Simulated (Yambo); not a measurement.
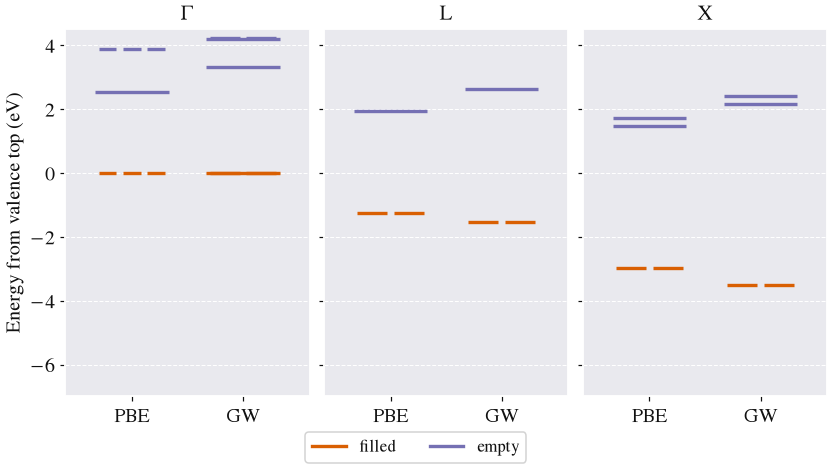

Levels at Γ, L and X in PBE and in GW, each set counted from its own valence top.

System: zincblende GaP, space group F-43m (No. 216), 2 atoms in the primitive cell, volume scaled by a factor 0.92; cubic a = 5.301 Å. Starting point: PBE, SG15 PBE 1.2, no spin polarisation, no spin-orbit coupling, 4×4×4 k mesh, 952 eV cutoff, fixed occupations (Yambo). Many-body step: GW with frequency dependence of W plasmon pole, bands in the response 89, bands in the self-energy 89, cutoff of the response matrix 4 Ry and cutoff of exchange and Vxc 70 Ry.

What does GW do to the gap?

Answer. Over the k points that were corrected, the smallest gap goes from 1.47 eV in PBE (Γ to X) to 2.17 eV in GW (Γ to X), a change of +0.70 eV (+48 %).

What are the quasiparticle weights at the band edges?

Answer. The quasiparticle weight (renormalisation factor) lies between 0.79 and 0.82 for the top filled and first empty levels.

Is the correction a rigid shift of the empty levels?

Answer. Counted from the valence top, the lowest empty level moves by +0.80 eV at Γ, +0.69 eV at L and +0.70 eV at X; over the 8 points that were corrected the shifts run from +0.53 to +0.91 eV: a spread of 0.38 eV on a mean of 0.70 eV, so one scissor shift doesn't describe this level. The top filled level also moves against the valence top, by −0.53 eV at W.

```
k point  PBE direct gap (eV)  GW direct gap (eV)
      Γ                 2.52                3.31
      L                 3.17                4.14
      X                 4.46                5.67
```

The k mesh is coarse (spacing up to 0.51 Å⁻¹), so the values aren't converged. The potentials hold a filled d shell without the s and p states of that shell, which can shift GW gaps by tenths of an eV, either way. The screening block or the number of bands is too small for a converged GW gap. Between passes the levels were reset to the linearisation about the Kohn-Sham level, since this version mixes two points of expansion; the levels printed in its table differ. Measured GaP has its conduction bottom near X; the order of its valleys hangs on the functional and the volume. Bands, cutoffs and mesh are finite, so these values aren't at the basis limit.

The Yambo run behind this (2 atoms in its input) needed 7.3 min of wall time on one thread of Arm Neoverse V1. The host was shared with other jobs. The ground-state run before it isn't counted.
